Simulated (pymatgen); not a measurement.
# Simulated neutron powder pattern of SmTe₃

SmTe₃ is orthorhombic, space group Cmcm (No. 63). The neutron powder pattern was calculated from the crystal structure from 0° to 55° for neutrons of 1.594 Å (kinematic theory, the nuclei alone scatter, B factors of 0.7 to 1.0 Å²). Only the 25 strongest lines are included.

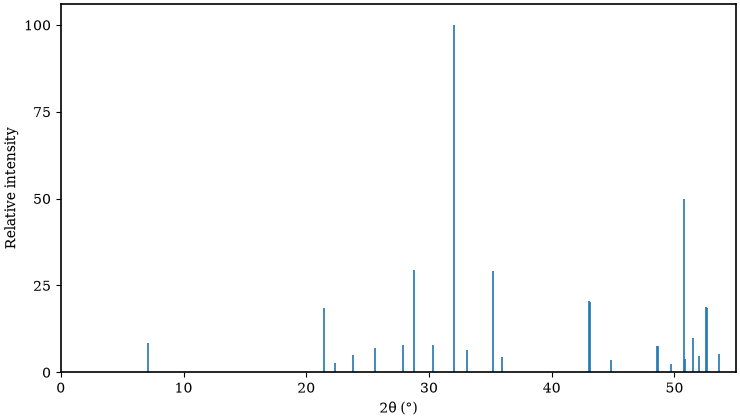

**Which spacing of lattice planes gives the strongest line?** d = λ / (2 sin θ) = 1.5940 / (2 × sin 16.015°) = 2.889 Å; the planes are (131).

**Where would the line at 50.81° stand with neutrons of 1.8 Å?** The spacing stays at 1.858 Å, so sin θ = 1.8 / (2 × 1.858) = 0.4844 and 2θ = 57.9°.

Measured cost: 1.8 s on 1 thread of Arm Neoverse V1, shared host (pymatgen, neutron powder pattern, SmTe3).
